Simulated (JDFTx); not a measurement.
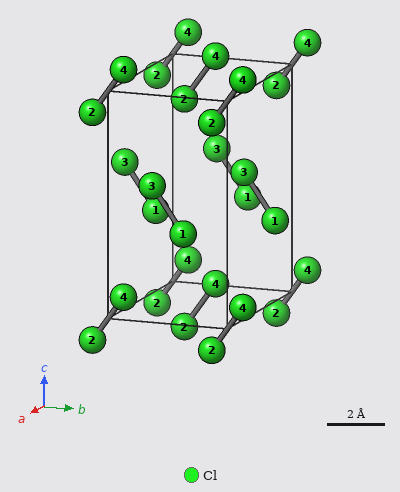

**Figure 1.** The input geometry (ball-and-stick view of the cell 2 times as large as that of the calculation, set on its symmetry axes, seen slightly off an axis; atoms are numbered from 1 in the order of the input). An atom can appear more than once, as a periodic image. Near neighbours in the periodic cell (some may lie outside the picture): Cl has 1 Cl at 2.02 Å.

# Band-structure run, with input and output: Cl

The run: band-structure run of Cl (Cmce, 4 atoms in the cell). Method and program: Kohn-Sham DFT of a periodic cell, PBEsol, PseudoDojo-SR-PBEsol-0.4.1-standard, no spin polarisation (JDFTx 1.7.0 (patched build)).

The structure derives from an entry of the Crystallography Open Database.

### Input file
```
lattice \
    5.9431886619     5.9431886619     0.0000000000 \
   -4.2518837804     4.2518837804     0.0000000000 \
    0.0000000000     0.0000000000    15.5146514832
coords-type Cartesian
ion Cl     5.9431886619     1.1054897829     6.2058605933 1
ion Cl     5.9431886619     3.1463939975    13.9631863349 1
ion Cl     5.9431886619    -1.1054897829     9.3087908899 1
ion Cl     5.9431886619    -3.1463939975     1.5514651483 1

ion-species pseudo/Cl.upf
elec-cutoff 29 232
elec-ex-corr gga-PBEsol
elec-smearing Fermi 0.0018374661
elec-n-bands 21
electronic-minimize nIterations 30 energyDiffThreshold 1e-06
davidson-band-ratio 1.3
forces-output-coords Cartesian
include path.kpoints
symmetries none
fix-electron-density run.$VAR

dump-name bands.$VAR
dump End Ecomponents EigStats BandEigs Kpoints Forces
```

### File path.kpoints
```
kpoint +0.0000000000 +0.0000000000 +0.0000000000 0.020000000000
kpoint +0.0629928184 -0.0629928184 +0.0000000000 0.020000000000
kpoint +0.1259856368 -0.1259856368 +0.0000000000 0.020000000000
kpoint +0.1889784552 -0.1889784552 +0.0000000000 0.020000000000
kpoint +0.2519712736 -0.2519712736 +0.0000000000 0.020000000000
kpoint +0.3149640920 -0.3149640920 +0.0000000000 0.020000000000
kpoint +0.3779569104 -0.3779569104 +0.0000000000 0.020000000000
kpoint +0.2519712736 -0.4186379403 +0.0000000000 0.020000000000
kpoint +0.1259856368 -0.4593189701 +0.0000000000 0.020000000000
kpoint +0.0000000000 -0.5000000000 +0.0000000000 0.020000000000
kpoint +0.0000000000 -0.5000000000 -0.2500000000 0.020000000000
kpoint +0.0000000000 -0.5000000000 -0.5000000000 0.020000000000
kpoint +0.1259856368 -0.4593189701 -0.5000000000 0.020000000000
kpoint +0.2519712736 -0.4186379403 -0.5000000000 0.020000000000
kpoint +0.3779569104 -0.3779569104 -0.5000000000 0.020000000000
kpoint +0.3239630661 -0.3239630661 -0.5000000000 0.020000000000
kpoint +0.2699692217 -0.2699692217 -0.5000000000 0.020000000000
kpoint +0.2159753774 -0.2159753774 -0.5000000000 0.020000000000
kpoint +0.1619815330 -0.1619815330 -0.5000000000 0.020000000000
kpoint +0.1079876887 -0.1079876887 -0.5000000000 0.020000000000
kpoint +0.0539938443 -0.0539938443 -0.5000000000 0.020000000000
kpoint +0.0000000000 +0.0000000000 -0.5000000000 0.020000000000
kpoint +0.0000000000 +0.0000000000 -0.2500000000 0.020000000000
kpoint +0.0000000000 +0.0000000000 +0.0000000000 0.020000000000
kpoint -0.0714285714 -0.0714285714 +0.0000000000 0.020000000000
kpoint -0.1428571429 -0.1428571429 +0.0000000000 0.020000000000
kpoint -0.2142857143 -0.2142857143 +0.0000000000 0.020000000000
kpoint -0.2857142857 -0.2857142857 +0.0000000000 0.020000000000
kpoint -0.3571428571 -0.3571428571 +0.0000000000 0.020000000000
kpoint -0.4285714286 -0.4285714286 +0.0000000000 0.020000000000
kpoint -0.5000000000 -0.5000000000 +0.0000000000 0.020000000000
kpoint -0.4389784552 -0.5610215448 +0.0000000000 0.020000000000
kpoint -0.3779569104 -0.6220430896 +0.0000000000 0.020000000000
kpoint -0.3779569104 -0.6220430896 -0.2500000000 0.020000000000
kpoint -0.3779569104 -0.6220430896 -0.5000000000 0.020000000000
kpoint -0.4389784552 -0.5610215448 -0.5000000000 0.020000000000
kpoint -0.5000000000 -0.5000000000 -0.5000000000 0.020000000000
kpoint -0.5000000000 -0.5000000000 -0.3333333333 0.020000000000
kpoint -0.5000000000 -0.5000000000 -0.1666666667 0.020000000000
kpoint -0.5000000000 -0.5000000000 +0.0000000000 0.020000000000
kpoint +0.0000000000 +0.0000000000 -0.5000000000 0.020000000000
kpoint -0.0555555556 -0.0555555556 -0.5000000000 0.020000000000
kpoint -0.1111111111 -0.1111111111 -0.5000000000 0.020000000000
kpoint -0.1666666667 -0.1666666667 -0.5000000000 0.020000000000
kpoint -0.2222222222 -0.2222222222 -0.5000000000 0.020000000000
kpoint -0.2777777778 -0.2777777778 -0.5000000000 0.020000000000
kpoint -0.3333333333 -0.3333333333 -0.5000000000 0.020000000000
kpoint -0.3888888889 -0.3888888889 -0.5000000000 0.020000000000
kpoint -0.4444444444 -0.4444444444 -0.5000000000 0.020000000000
kpoint -0.5000000000 -0.5000000000 -0.5000000000 0.020000000000
```

Hardware: 1 thread of Arm Neoverse V1, 24 GiB of memory available, shared host.

Launch command:
```bash
jdftx -c 1 -i bands.in -o bands.out
```

### Log
```
*************** JDFTx 1.7.0 (patched build) ***************

Input parsed successfully to the following command list (including defaults):
[... the input with its defaults ...]

---------- Initializing the Grid ----------
R =
[      5.94319      5.94319            0  ]
[     -4.25188      4.25188            0  ]
[            0            0      15.5147  ]
unit cell volume = 784.103
G =
[   0.528604  -0.738871          0  ]
[   0.528604   0.738871         -0  ]
[         -0          0   0.404984  ]
Minimum fftbox size, Smin = [  52  52  108  ]
Chosen fftbox size, S = [  54  54  108  ]

---------- Initializing tighter grid for wavefunction operations ----------
R =
[      5.94319      5.94319            0  ]
[     -4.25188      4.25188            0  ]
[            0            0      15.5147  ]
unit cell volume = 784.103
G =
[   0.528604  -0.738871          0  ]
[   0.528604   0.738871         -0  ]
[         -0          0   0.404984  ]
Minimum fftbox size, Smin = [  36  36  76  ]
Chosen fftbox size, S = [  36  36  80  ]

---------- Exchange Correlation functional ----------
Initalized PBEsol GGA exchange.
Initalized PBEsol GGA correlation.

---------- Setting up pseudopotentials ----------
Width of ionic core gaussian charges (only for fluid interactions / plotting) set to 0

Reading pseudopotential file 'pseudo/Cl.upf':
  'Cl' pseudopotential, 'PBESOL' functional
  Generated using ONCVPSP code by D. R. Hamann
  7 valence electrons, 2 orbitals, 6 projectors, 1001 radial grid points, with lMax = 2
    3S    l: 0   occupation:  2.0   eigenvalue: -0.757712
    3P    l: 1   occupation:  5.0   eigenvalue: -0.314633
  Core radius for overlap checks: 1.71 bohrs.

Initialized 1 species with 4 total atoms.

Folded 50 k-points by 1x1x1 to 50 k-points.

---------- Setting up k-points, bands, fillings ----------
No reducable k-points.
Computing the number of bands and number of electrons
Calculating initial fillings.
nElectrons:  28.000000   nBands: 21   nStates: 50

----- Setting up reduced wavefunction bases (one per k-point) -----
average nbasis = 5853.840 , ideal nbasis = 5848.762

---------- Setting up ewald sum ----------
Optimum gaussian width for ewald sums = 2.919831 bohr.
Real space sum over 1183 unit cells with max indices [  6  6  3  ]
Reciprocal space sum over 2541 terms with max indices [  5  5  10  ]

---------- Allocating electronic variables ----------
Reading n from file 'run.n' ... done
Initializing wave functions:  linear combination of atomic orbitals
Note: number of bands (21) exceeds available atomic orbitals (16)

----------- Band structure minimization -------------
Minimization will be done independently for each quantum number.

---- Minimization of quantum number:     0  [ +0.0000000 +0.0000000 +0.0000000 ]  0.040000000 ----
BandDavidson: Iter:   0  Eband: +0.035096041684198
BandDavidson: Iter:   1  Eband: -0.015859382357684  dEband: -5.095542e-02
BandDavidson: Iter:   2  Eband: -0.027278656944896  dEband: -1.141927e-02
BandDavidson: Iter:   3  Eband: -0.030153346809541  dEband: -2.874690e-03
[... 998 lines of inner loops ...]
BandDavidson: Iter:  14  Eband: -0.031656389454282  dEband: -1.245087e-06
BandDavidson: Iter:  15  Eband: -0.031657139186796  dEband: -7.497325e-07
BandDavidson: Converged (dEband<1.000000e-06)
	FillingsUpdate:  mu: +0.060247445  nElectrons: 28.000000

Dumping 'bands.eigStats' ...
	eMin: -0.595463 at state 0 ( [ +0.000000 +0.000000 +0.000000 ] spin 0 )
	HOMO: +0.015536 at state 39 ( [ +0.500000 +0.500000 +0.000000 ] spin 0 )
	mu  : +0.060247
	LUMO: +0.103225 at state 1 ( [ +0.062993 -0.062993 +0.000000 ] spin 0 )
	eMax: +0.412938 at state 7 ( [ +0.251971 -0.418638 +0.000000 ] spin 0 )
	HOMO-LUMO gap: +0.087689
	Optical gap  : +0.089827 at state 1 ( [ +0.062993 -0.062993 +0.000000 ] spin 0 )
Done!
```

### Summary

- outcome: converged
- space group (tolerance 0.01 Å): Cmce (64)
- electrons treated: 28
- gap on the band path: 2.39 eV
- wall time: 1.9 min
- peak memory: 0.18 GiB
